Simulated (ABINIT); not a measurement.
**CaF2 (Fm-3m): refractive index against wavelength**

The refractive index of CaF2 (Fm-3m) below the direct gap (7.21 eV on the mesh) is read from one computed spectrum, n = √(Re ε).

It takes space group Fm-3m (No. 225, cubic). The conventional cell has a = 5.462 Å, b = 5.462 Å, c = 5.462 Å, α = 90.00°, β = 90.00°, γ = 90.00°. Ca on site a has 8 F at 2.37 Å as nearest neighbours. F on site c has 4 Ca at 2.37 Å as nearest neighbours.

Method: ABINIT 10.8.3, LDA, independent particles, k-mesh 10×10×10, Lorentzian half width 0.04 eV.

Launch of the response step: `optic optic.abi`. The run took 44 s, its band step included, on 4 threads of Arm Neoverse V2 (shared host).

```
wavelength (nm)  photon energy E (eV)       n
            532                 2.331  1.5348
            450                 2.755  1.5415
            405                 3.061  1.5472
            365                 3.397  1.5545
            308                 4.025  1.5711
            266                 4.661       ?
            248                 4.999  1.6073
```

In the single-oscillator model n² − 1 = E₀E_d/(E₀² − E²), so 1/(n² − 1) = E₀/E_d − E²/(E₀E_d) is linear in E².

Working, on the rows shown:

| x = E² (eV²) | y = 1/(n² − 1) |
| --- | --- |
| 5.43137 | 0.737675 |
| 7.59115 | 0.726627 |
| 9.37179 | 0.717449 |
| 11.5384 | 0.70598 |
| 16.2043 | 0.681034 |
| 24.9936 | 0.631547 |

Means: x̄ = 12.522, ȳ = 0.70005. Σ(x − x̄)(y − ȳ) = -1.383, Σ(x − x̄)² = 254.6. Slope = -1.383 / 254.6 = -0.005432; intercept = ȳ − slope · x̄ = 0.76807. Turned back into n, the line misses the rows shown by at most 0.00068.

Question: Fill in the last column of the withheld row.

Answer: At x = 21.725 the line gives y = 0.65006, that is 1.5932. The run gave 1.5930, so the interpolation is off by 0.00021, 0.3 % of the range in the table.

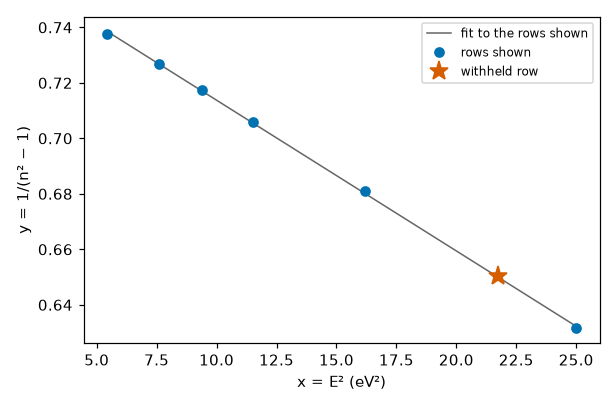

Refitted with all rows, the slope is -0.005425 and the intercept 0.76801. These give E₀ = √(intercept/−slope) = 11.90 eV and E_d = E₀/intercept = 15.5 eV; E₀ is 1.7 times the direct gap. The electronic limit at long wavelengths, without lattice vibrations, is n = √(1 + 1/intercept) = 1.517. Excitons are left out and so are local fields; LDA gaps are as a rule too small. The values come from a sum over the points of one k-mesh and carry its error, which grows as the direct gap shrinks.

[Logs are printed without paths, hosts, clocks, repeated set-up lines and the standing remarks that a program may print on its own settings, such as how far it seeks lower states.]
